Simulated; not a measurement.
# SiH3Br+ (doublet): one geometry, many settings

What do other methods and options give for SiH3Br+ (doublet) at this geometry, and how long do they take?

Computed with an electronic-structure code, Gaussian basis. Level: the settings change from run to run.

15 further runs of the same task are left out: 1 for a known fault of the program, 6 that didn't finish, 8 set aside as unsound or not needed.

## 1. The geometry

The geometry is a PBE0/def2-TZVP stationary point (not a proven minimum) of the parent state, kept for this charge and spin. No spin-orbit coupling is included. The filled d shell of Br may be among the frozen orbitals whatever the setting's name suggests; the logs give the count.

5 atoms, charge 1, spin multiplicity 2.

Atoms are counted from 1 here; the program's logs count them from 0.

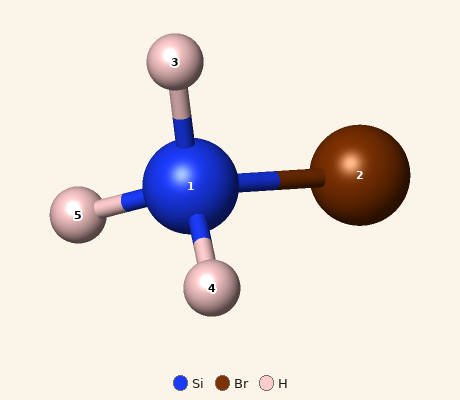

The structure; silicon blue, bromine brown, hydrogen pink; atoms are numbered from 1 in the order of the file.

Geometry (Å):

```
Si   -1.58487   -0.01091    0.00393
Br    0.63474    0.00437   -0.00157
H    -2.06207    1.39064    0.00693
H    -2.04454   -0.71810    1.22075
H    -2.05059   -0.71494   -1.21243
```

## 2. MP2 on ROHF/def2-mTZVP

The input, in.yaml:

```yaml
crystal:
  periodic: [false, false, false]
  atoms:
    - {symbol: Si, position_ang: [-1.584866, -0.010911, 0.003926]}
    - {symbol: Br, position_ang: [0.634735, 0.004370, -0.001572]}
    - {symbol: H, position_ang: [-2.062066, 1.390643, 0.006932]}
    - {symbol: H, position_ang: [-2.044541, -0.718097, 1.220754]}
    - {symbol: H, position_ang: [-2.050590, -0.714937, -1.212434]}
basis:
  gaussian: {orbitals: def2-mTZVP}
total_charge: 1
magnetization: {spin_polarized: false, initial_magnetization: 1}
correlation: {method: mp2, electrons: outside_noble_gas}
accuracy: high
scf: {lower_state_search: off}
```

Run with:

```console
> dft run in.yaml --threads 1 --pin off --events-out ev --progress --plain --max-ram 2393MiB
```

What it wrote:

```text
Functional definition: HF
  name "HF"
  cite "Fock, Z. Phys. 61, 126 (1930) doi:10.1007/BF01340294"
  parent pbe
  exchange = exact_x
  correlation = 0
these checks for a lower state are left out or cut short: stability, starts, cluster_reference, orbital_swaps, neighbouring_geometries, increment
1210 factors; integrals over basis functions are off by at most 4.5e-9 eV
mean field evaluation 1: about -77897.4131 eV, gradient 1.4e1 eV
mean field evaluation 2: about -77897.4207 eV, gradient 1.4e1 eV
mean field evaluation 4: about -77899.1473 eV, gradient 4.4e0 eV
mean field evaluation 8: about -77899.4765 eV, gradient 1.9e-1 eV
mean field -77899.47729387 eV, -2862.7529883877 hartree, gradient 5.5e-8 eV, S^2 0.750000; 0 other end points of the search recorded, 0 dependent functions left out
19 core orbitals not correlated: weight in the atoms' cores, before any rotation towards them, 1.000 or more for the frozen orbitals, at most 0.000 for the correlated occupied ones
reference -77899.47729387 eV, -2862.7529883877 hartree; 7, 6 occupied and 41, 42 virtual orbitals, 1210 factors
second order -4.99643308 eV of doubles, -0.07373815 eV of singles
Total energy: -77904.54746510 eV, -2862.9393137435 hartree
Checks for a lower state left out: stability, starts, cluster_reference, orbital_swaps, neighbouring_geometries, increment
```

It took 1.3 s on 1 thread of Arm Neoverse V1, shared host.

## 3. CISD/cc-pVDZ

in.yaml: that of step 2 with these lines changed.

```diff
@@ -9,7 +9,5 @@
 basis:
-  gaussian: {orbitals: def2-mTZVP}
+  gaussian: {orbitals: cc-pVDZ}
 total_charge: 1
 magnetization: {spin_polarized: false, initial_magnetization: 1}
-correlation: {method: mp2, electrons: outside_noble_gas}
-accuracy: high
-scf: {lower_state_search: off}
+correlation: {active_space: {ras: {orbitals: [11, 1, 34], electrons: 23, max_holes: 2, max_particles: 2}, fixed_orbitals: true}}
```

The command is unchanged.

What it wrote:

```text
Functional definition: HF
  name "HF"
  cite "Fock, Z. Phys. 61, 126 (1930) doi:10.1007/BF01340294"
  parent pbe
  exchange = exact_x
  correlation = 0
626 factors; integrals over basis functions are off by at most 1.0e-3 eV
mean field evaluation 1: about -77896.7448 eV, gradient 1.3e1 eV
mean field evaluation 2: about -77896.7475 eV, gradient 1.3e1 eV
mean field evaluation 4: about -77898.3780 eV, gradient 4.1e0 eV
mean field evaluation 8: about -77898.7098 eV, gradient 1.2e-1 eV
mean field evaluation 16: about -77898.7100 eV, gradient 2.4e-1 eV
mean field evaluation 32: about -77898.7102 eV, gradient 1.4e-5 eV
mean field evaluation 64: about -77898.3571 eV, gradient 5.1e0 eV
mean field evaluation 96: about -77898.7103 eV, gradient 4.1e-4 eV
mean field evaluation 128: about -77898.7102 eV, gradient 8.9e-5 eV
mean field evaluation 160: about -77898.7101 eV, gradient 4.1e-2 eV
mean field evaluation 192: about -77898.7101 eV, gradient 6.0e-3 eV
mean field -77898.71016167 eV, -2862.7247967993 hartree, gradient 1.5e-10 eV, S^2 0.750000; 11 other end points of the search recorded, 0 dependent functions left out
reference -77898.71016167 eV, -2862.7247967993 hartree; 26, 25 occupied and 34, 35 virtual orbitals, 626 factors
state -77904.87394531 eV, -2862.9513116700 hartree
Total energy: -77904.87394531 eV, -2862.9513116700 hartree
```

It took 76 s on 1 thread of Arm Neoverse V1, shared host.

From the report: 359,086 determinants.

## 4. CCSDT(Q) on ROHF/STO-3G

in.yaml: that of step 3 with these lines changed.

```diff
@@ -9,5 +9,6 @@
 basis:
-  gaussian: {orbitals: cc-pVDZ}
+  gaussian: {orbitals: STO-3G}
 total_charge: 1
 magnetization: {spin_polarized: false, initial_magnetization: 1}
-correlation: {active_space: {ras: {orbitals: [11, 1, 34], electrons: 23, max_holes: 2, max_particles: 2}, fixed_orbitals: true}}
+correlation: {method: ccsdt_q, electrons: all}
+scf: {lower_state_search: off}
```

Launched as before.

What it wrote:

```text
Functional definition: HF
  name "HF"
  cite "Fock, Z. Phys. 61, 126 (1930) doi:10.1007/BF01340294"
  parent pbe
  exchange = exact_x
  correlation = 0
these checks for a lower state are left out or cut short: stability, starts, cluster_reference, orbital_swaps, neighbouring_geometries, increment
420 factors; integrals over basis functions are off by at most 3.6e-8 eV
mean field evaluation 1: about -77052.2140 eV, gradient 1.6e1 eV
mean field evaluation 2: about -77052.2153 eV, gradient 1.6e1 eV
mean field evaluation 4: about -77056.1775 eV, gradient 5.5e0 eV
mean field evaluation 8: about -77056.4719 eV, gradient 4.1e-2 eV
mean field -77056.47187920 eV, -2831.7731108080 hartree, gradient 3.0e-6 eV, S^2 0.750000; 0 other end points of the search recorded, 0 dependent functions left out
reference -77056.47187920 eV, -2831.7731108080 hartree; 26, 25 occupied and 4, 5 virtual orbitals, 420 factors
second order -1.30845239 eV of doubles, -0.00752079 eV of singles
cycle   1  -1.68350513 eV  change   -3.7e-1 eV  update   5.5e-2
cycle   2  -1.92017773 eV  change   -2.4e-1 eV  update   2.5e-2
cycle   3  -1.92992188 eV  change   -9.7e-3 eV  update   9.5e-3
cycle   4  -1.94024854 eV  change   -1.0e-2 eV  update   5.9e-3
cycle   5  -1.94000022 eV  change    2.5e-4 eV  update   1.9e-3
cycle   6  -1.93911231 eV  change    8.9e-4 eV  update   6.3e-4
cycle   7  -1.93910198 eV  change    1.0e-5 eV  update   2.7e-4
cycle   8  -1.93920870 eV  change   -1.1e-4 eV  update   1.1e-4
cycle   9  -1.93921796 eV  change   -9.3e-6 eV  update   4.2e-5
cycle  10  -1.93921010 eV  change    7.9e-6 eV  update   1.1e-5
cycle  11  -1.93920571 eV  change    4.4e-6 eV  update   4.0e-6
perturbative correction -0.00065734 eV, -0.0000241567 hartree
Total energy: -77058.41174225 eV, -2831.8443994602 hartree
Checks for a lower state left out: stability, starts, cluster_reference, orbital_swaps, neighbouring_geometries, increment
```

It took 31 s on 1 thread of Arm Neoverse V1, shared host; peak memory 1.6 GiB.

From the report: correlation -1.9399 eV; T1 0.007; largest double amplitude 0.07.

## 5. MP2 on UHF/cc-pVDZ

in.yaml: that of step 4 with these lines changed.

```diff
@@ -9,6 +9,6 @@
 basis:
-  gaussian: {orbitals: STO-3G}
+  gaussian: {orbitals: cc-pVDZ}
 total_charge: 1
-magnetization: {spin_polarized: false, initial_magnetization: 1}
-correlation: {method: ccsdt_q, electrons: all}
-scf: {lower_state_search: off}
+magnetization: {spin_polarized: true, initial_magnetization: 1}
+correlation: {method: mp2, electrons: outside_noble_gas}
+output: {forces: true}
```

Launched as before.

What it wrote:

```text
Functional definition: HF
  name "HF"
  cite "Fock, Z. Phys. 61, 126 (1930) doi:10.1007/BF01340294"
  parent pbe
  exchange = exact_x
  correlation = 0
626 factors; integrals over basis functions are off by at most 1.0e-3 eV
mean field evaluation 1: about -77896.9360 eV, gradient 1.0e1 eV
mean field evaluation 2: about -77896.9388 eV, gradient 1.0e1 eV
mean field evaluation 4: about -77898.4356 eV, gradient 2.6e0 eV
mean field evaluation 8: about -77898.8162 eV, gradient 1.6e-1 eV
mean field evaluation 16: about -77898.8147 eV, gradient 5.5e-1 eV
mean field evaluation 32: about -77898.8170 eV, gradient 4.0e-5 eV
mean field evaluation 64: about -77898.8170 eV, gradient 4.1e-5 eV
mean field evaluation 96: about -77898.8170 eV, gradient 3.3e-2 eV
mean field evaluation 128: about -77898.8170 eV, gradient 5.1e-4 eV
mean field evaluation 160: about -77898.8170 eV, gradient 3.4e-2 eV
mean field evaluation 192: about -77898.8131 eV, gradient 1.6e-1 eV
mean field -77898.81703724 eV, -2862.7287244038 hartree, gradient 2.8e-10 eV, S^2 0.758334; 10 other end points of the search recorded, 0 dependent functions left out
19 core orbitals not correlated: weight in the atoms' cores, before any rotation towards them, 1.000 or more for the frozen orbitals, at most 0.000 for the correlated occupied ones
reference -77898.81703724 eV, -2862.7287244038 hartree; 7, 6 occupied and 34, 35 virtual orbitals, 626 factors
second order -5.24511860 eV of doubles, -0.00000000 eV of singles
the calculation of the forces begins
WARN: the results are in doubt because the forces break the atoms' symmetry
Total energy: -77904.06215583 eV, -2862.9214789569 hartree
Atom 0 at    -1.584866    -0.010911     0.003926 Å, force    -3.436219     0.246110     0.474917 eV/Å
Atom 1 at     0.634735     0.004370    -0.001572 Å, force     1.954647    -0.065339    -0.141036 eV/Å
Atom 2 at    -2.062066     1.390643     0.006932 Å, force     0.452276     0.076804    -0.077834 eV/Å
Atom 3 at    -2.044541    -0.718097     1.220754 Å, force     0.454086    -0.100670     0.024481 eV/Å
Atom 4 at    -2.050590    -0.714937    -1.212434 Å, force     0.575210    -0.156904    -0.280529 eV/Å
Dipole moment:    -0.298371    -0.018607    -0.027875 e Å
In doubt: the forces break the atoms' symmetry
```

Wall time 21 s (1 thread of Arm Neoverse V1, shared host).

From the report: ⟨S²⟩ of the determinant 0.758 (pure doublet: 0.75). Mind the lines of doubt at the end of the log.

## 6. CCSD(T) on UHF/cc-pVDZ

in.yaml: that of step 5 with these lines changed.

```diff
@@ -9,6 +9,5 @@
 basis:
-  gaussian: {orbitals: cc-pVDZ}
+  gaussian: {orbitals: cc-pVDZ, point_charges: [{charge: 1.00, position_ang: [3.820, -0.274, 0.125]}]}
 total_charge: 1
 magnetization: {spin_polarized: true, initial_magnetization: 1}
-correlation: {method: mp2, electrons: outside_noble_gas}
-output: {forces: true}
+correlation: {method: ccsd_t, electrons: valence, diis_vectors: 2}
```

Launched as before.

What it wrote:

```text
Functional definition: HF
  name "HF"
  cite "Fock, Z. Phys. 61, 126 (1930) doi:10.1007/BF01340294"
  parent pbe
  exchange = exact_x
  correlation = 0
626 factors; integrals over basis functions are off by at most 1.0e-3 eV
mean field evaluation 1: about -77892.8209 eV, gradient 1.4e1 eV
mean field evaluation 2: about -77892.8234 eV, gradient 1.4e1 eV
mean field evaluation 4: about -77894.7567 eV, gradient 2.1e0 eV
mean field evaluation 8: about -77895.2844 eV, gradient 5.8e-1 eV
mean field evaluation 16: about -77895.3156 eV, gradient 6.4e-3 eV
mean field evaluation 32: about -77895.3167 eV, gradient 3.6e-2 eV
mean field evaluation 64: about -77895.3148 eV, gradient 4.0e-3 eV
mean field evaluation 96: about -77895.3168 eV, gradient 2.7e-6 eV
mean field evaluation 128: about -77895.3159 eV, gradient 1.3e-2 eV
mean field evaluation 160: about -77895.3153 eV, gradient 5.7e-3 eV
mean field evaluation 192: about -77894.5773 eV, gradient 4.5e0 eV
mean field evaluation 224: about -77894.9473 eV, gradient 1.7e0 eV
mean field evaluation 256: about -77895.3162 eV, gradient 2.0e-1 eV
mean field evaluation 288: about -77893.0514 eV, gradient 8.5e-4 eV
mean field evaluation 320: about -77895.2980 eV, gradient 1.5e0 eV
mean field evaluation 352: about -77895.3156 eV, gradient 2.6e-3 eV
mean field evaluation 384: about -77895.3168 eV, gradient 1.6e-4 eV
mean field evaluation 416: about -77893.0611 eV, gradient 3.5e-1 eV
mean field -77895.31675890 eV, -2862.6000915473 hartree, gradient 7.0e-10 eV, S^2 0.760267; 9 other end points of the search recorded, 0 dependent functions left out
determinant -77895.31675890 eV, -2862.6000915473 hartree, with singles and doubles -77902.02548298 eV, -2862.8466326102 hartree
determinant -77895.31354312 eV, -2862.5999733697 hartree, with singles and doubles -77902.02314845 eV, -2862.8465468179 hartree
determinant -77893.05144523 eV, -2862.5168428057 hartree, with singles and doubles -77899.81512325 eV, -2862.7654033882 hartree
determinant -77895.31675890 eV, -2862.6000915473 hartree, with singles and doubles -77902.02813333 eV, -2862.8467300087 hartree
determinant -77895.31354312 eV, -2862.5999733697 hartree, with singles and doubles -77902.02583022 eV, -2862.8466453710 hartree
14 core orbitals not correlated: weight in the atoms' cores, before any rotation towards them, 1.000 or more for the frozen orbitals, at most 0.000 for the correlated occupied ones
reference -77895.31675890 eV, -2862.6000915473 hartree; 12, 11 occupied and 34, 35 virtual orbitals, 626 factors
second order -5.63419374 eV of doubles, -0.00000000 eV of singles
cycle   1  -6.71137235 eV  change    2.1e-6 eV  update   4.6e-6
perturbative correction -0.16055352 eV, -0.0059002331 hartree
Total energy: -77902.18868477 eV, -2862.8526301652 hartree
```

Wall time 41 s (1 thread of Arm Neoverse V1, shared host).

From the report: ⟨S²⟩ of the determinant 0.760 (pure doublet: 0.75); correlation -6.8719 eV; T1 0.032; largest double amplitude 0.05.

## 7. BCCD/cc-pVDZ

The input, in.yaml:

```yaml
crystal:
  periodic: [false, false, false]
  atoms:
    - {symbol: Si, position_ang: [-1.584866, -0.010911, 0.003926]}
    - {symbol: Br, position_ang: [0.634735, 0.004370, -0.001572]}
    - {symbol: H, position_ang: [-2.062066, 1.390643, 0.006932]}
    - {symbol: H, position_ang: [-2.044541, -0.718097, 1.220754]}
    - {symbol: H, position_ang: [-2.050590, -0.714937, -1.212434]}
basis:
  gaussian: {orbitals: cc-pVDZ}
total_charge: 1
magnetization: {spin_polarized: false, initial_magnetization: 1}
hamiltonian: {xc: {name: PBE}}
correlation: {method: bccd, electrons: outside_noble_gas}
scf: {lower_state_search: full}
output: {forces: true}
```

Same command.

What it wrote:

```text
Functional definition: PBE
  name "PBE"
  cite "Perdew, Burke & Ernzerhof, Phys. Rev. Lett. 77, 3865 (1996) doi:10.1103/PhysRevLett.77.3865"
  parent pbe
  parameter kappa = 0.804
  parameter beta = 0.06672455060314922
  exchange = pbe_x(kappa = kappa, mu = beta*pi^2/3)
  correlation = pbe_c(beta = beta)
626 factors; integrals over basis functions are off by at most 1.0e-3 eV
mean field evaluation 1: about -77946.0991 eV, gradient 1.6e1 eV
mean field evaluation 2: about -77946.0964 eV, gradient 1.6e1 eV
mean field evaluation 4: about -77946.7328 eV, gradient 1.2e1 eV
mean field evaluation 8: about -77947.3322 eV, gradient 3.6e0 eV
mean field evaluation 16: about -77947.3823 eV, gradient 1.6e0 eV
mean field evaluation 32: about -77947.3959 eV, gradient 1.0e-6 eV
mean field evaluation 64: about -77947.3922 eV, gradient 6.2e-1 eV
mean field evaluation 96: about -77947.3955 eV, gradient 2.3e-1 eV
mean field evaluation 128: about -77946.5232 eV, gradient 3.9e0 eV
mean field evaluation 160: about -77946.8901 eV, gradient 1.0e1 eV
mean field evaluation 192: about -77946.9792 eV, gradient 8.9e0 eV
mean field evaluation 224: about -77947.3918 eV, gradient 8.7e-2 eV
mean field -77947.39588043 eV, -2864.5139639633 hartree, gradient 2.2e-6 eV, S^2 0.750000; 17 other end points of the search recorded, 0 dependent functions left out
mean field evaluation 256: about -77898.8162 eV, gradient 1.6e-1 eV
mean field evaluation 288: about -77897.7003 eV, gradient 5.2e0 eV
19 core orbitals not correlated: weight in the atoms' cores, before any rotation towards them, 1.000 or more for the frozen orbitals, at most 0.000 for the correlated occupied ones
reference -77897.52256563 eV, -2862.6811534495 hartree; 7, 6 occupied and 34, 35 virtual orbitals, 626 factors
second order -6.02009568 eV of doubles, -0.51224592 eV of singles
cycle   1  -7.05413136 eV  change   -7.3e-1 eV  update   6.5e-2
cycle   2  -7.26146341 eV  change   -2.1e-1 eV  update   3.8e-2
cycle   3  -7.35679168 eV  change   -9.5e-2 eV  update   2.3e-2
cycle   4  -7.36634142 eV  change   -9.5e-3 eV  update   1.7e-2
cycle   5  -7.35858239 eV  change    7.8e-3 eV  update   8.0e-3
cycle   6  -7.35626186 eV  change    2.3e-3 eV  update   2.8e-3
cycle   7  -7.35750857 eV  change   -1.2e-3 eV  update   7.0e-4
cycle   8  -7.35726968 eV  change    2.4e-4 eV  update   2.6e-4
cycle   9  -7.35742350 eV  change   -1.5e-4 eV  update   1.4e-4
cycle  10  -7.35736752 eV  change    5.6e-5 eV  update   9.0e-5
cycle  11  -7.35737582 eV  change   -8.3e-6 eV  update   6.0e-5
cycle  12  -7.35739045 eV  change   -1.5e-5 eV  update   3.0e-5
cycle  13  -7.35736747 eV  change    2.3e-5 eV  update   1.1e-5
cycle  14  -7.35736215 eV  change    5.3e-6 eV  update   4.5e-6
cycle  15  -7.35736232 eV  change   -1.6e-7 eV  update   1.6e-6
cycle  16  -7.35736234 eV  change   -2.3e-8 eV  update   6.3e-7
cycle  17  -7.35736212 eV  change    2.1e-7 eV  update   2.3e-7
cycle  18  -7.35736210 eV  change    2.3e-8 eV  update   8.7e-8
cycle  19  -7.35736205 eV  change    5.5e-8 eV  update   4.3e-8
cycle  20  -7.35736207 eV  change   -2.6e-8 eV  update   3.0e-8
cycle  21  -7.35736210 eV  change   -2.6e-8 eV  update   2.5e-8
cycle  22  -7.35736210 eV  change   -3.5e-9 eV  update   2.5e-8
cycle   1  -7.35736210 eV  update   8.4e-8
cycle   2  -7.35736209 eV  change    1.1e-8 eV  update   3.4e-8
cycle   3  -7.35736210 eV  change   -9.1e-9 eV  update   2.4e-8
cycle   4  -7.35736210 eV  change   8.5e-10 eV  update   2.3e-8
cycle   5  -7.35736210 eV  change  -3.3e-10 eV  update   2.3e-8
cycle   6  -7.35736210 eV  change  -8.4e-12 eV  update   2.3e-8
cycle   7  -7.35736210 eV  change   1.8e-10 eV  update   2.3e-8
cycle   8  -7.35736210 eV  change   9.4e-13 eV  update   2.3e-8
cycle   9  -7.35736210 eV  change   1.9e-11 eV  update   2.3e-8
cycle  10  -7.35736210 eV  change   2.0e-10 eV  update   2.3e-8
cycle  11  -7.35736210 eV  change  -1.1e-10 eV  update   2.2e-8
cycle  12  -7.35736210 eV  change  -2.2e-10 eV  update   2.2e-8
cycle  13  -7.35736210 eV  change   -1.6e-9 eV  update   2.1e-8
cycle  14  -7.35736213 eV  change   -2.8e-8 eV  update   1.7e-8
WARN: these amplitudes may be one of several solutions (largest doubles amplitude 0.04, level shift 0.91 eV)
the calculation of the forces begins
WARN: the results are in doubt because the forces break the atoms' symmetry
Total energy: -77904.87992776 eV, -2862.9515315208 hartree
Atom 0 at    -1.584866    -0.010911     0.003926 Å, force    -3.192501     0.289426     0.549315 eV/Å
Atom 1 at     0.634735     0.004370    -0.001572 Å, force     1.920670    -0.065847    -0.142225 eV/Å
Atom 2 at    -2.062066     1.390643     0.006932 Å, force     0.390756     0.137552    -0.101980 eV/Å
Atom 3 at    -2.044541    -0.718097     1.220754 Å, force     0.393131    -0.152287     0.064832 eV/Å
Atom 4 at    -2.050590    -0.714937    -1.212434 Å, force     0.487945    -0.208844    -0.369942 eV/Å
Dipole moment:    -0.329622    -0.022122    -0.033700 e Å
In doubt: the forces break the atoms' symmetry
```

Wall time 41 s (1 thread of Arm Neoverse V1, shared host); peak memory 0.26 GiB.

From the report: correlation -7.3574 eV; largest double amplitude 0.04. The program marks this result as in doubt; its last lines say why.

## 8. All runs side by side

Where basis and cores are those of an earlier UCCSDT(Q)/cc-pVDZ run (-77905.3105 eV), and the state is the same kind, the miss against it is given. † marks a result that the program doubts.

```csv
level,correlated,functions,energy (eV),from UCCSDT(Q) (meV),time
MP2 on ROHF/def2-mTZVP,outside noble gas,67,-77904.5475,,1.3 s
CISD/cc-pVDZ,valence,60,-77904.8739,,76 s
CCSDT(Q) on ROHF/STO-3G,all,30,-77058.4117,,31 s
MP2 on UHF/cc-pVDZ †,outside noble gas,60,-77904.0622,1248.3,21 s
CCSD(T) on UHF/cc-pVDZ (beside a point charge),valence,60,-77902.1887,,41 s
BCCD/cc-pVDZ (on PBE orbitals) †,outside noble gas,60,-77904.8799,430.6,41 s
```

## 9. Outcome

```
quantity                          value
    runs                              6
quickest  MP2 on ROHF/def2-mTZVP, 1.3 s
 slowest             CISD/cc-pVDZ, 76 s
```

Total energies in different bases, with other cores or another treatment of relativity can't be set against each other. CISD/cc-pVDZ took 60 times as long as MP2 on ROHF/def2-mTZVP; the jobs differ in more than the method. Among the correlated runs with a miss given, it spans +431 to +1248 meV. Cores frozen from Kohn-Sham orbitals shift the total energy.
